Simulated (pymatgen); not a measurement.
# RuP: X-ray powder diffraction

RuP, orthorhombic, space group Pnma (No. 62), with a = 5.533 Å, b = 3.185 Å and c = 6.131 Å (computed by DFT). This is a computed pattern, not a measured one: kinematic X-ray intensities for Mo Kα₁ radiation (0.7093 Å) from 2° to 30°, with B factors of 1.2 to 1.8 Å² and neutral spherical atoms. Lines under 0.5 % of the strongest are left out.

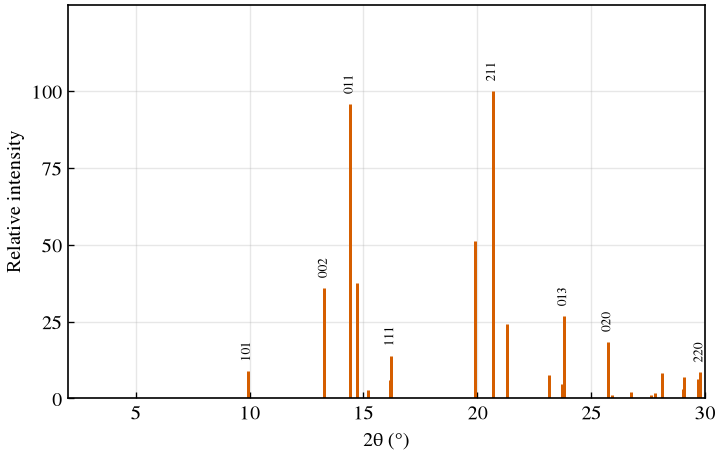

The strongest line is (211) at 2θ = 20.67°, which by Bragg's law belongs to a spacing of 1.977 Å. The next strongest, (011) at 14.42°, reaches 96 % of it. The first line, (101) at 9.91°, comes from the widest-spaced planes that reflect noticeably, 4.108 Å apart. (202) and (112) lie only 0.03° apart near 19.9°, so a laboratory diffractometer would show them as one peak.

The nine strongest lines:

| 2θ (°) | d (Å) | hkl | planes | relative intensity |
| --- | --- | --- | --- | --- |
| 13.29 | 3.066 | 002 | 2 | 36 |
| 14.42 | 2.826 | 011 | 4 | 96 |
| 14.73 | 2.767 | 200 | 2 | 38 |
| 19.89 | 2.054 | 202 | 4 | 51 |
| 19.91 | 2.051 | 112 | 8 | 36 |
| 20.67 | 1.977 | 211 | 8 | 100 |
| 21.32 | 1.917 | 103 | 4 | 24 |
| 23.80 | 1.720 | 013 | 4 | 27 |
| 25.74 | 1.593 | 020 | 2 | 18 |

The run (pymatgen, X-ray powder pattern, PRu) took 1.4 s on 1 thread of Arm Neoverse V2, shared host.
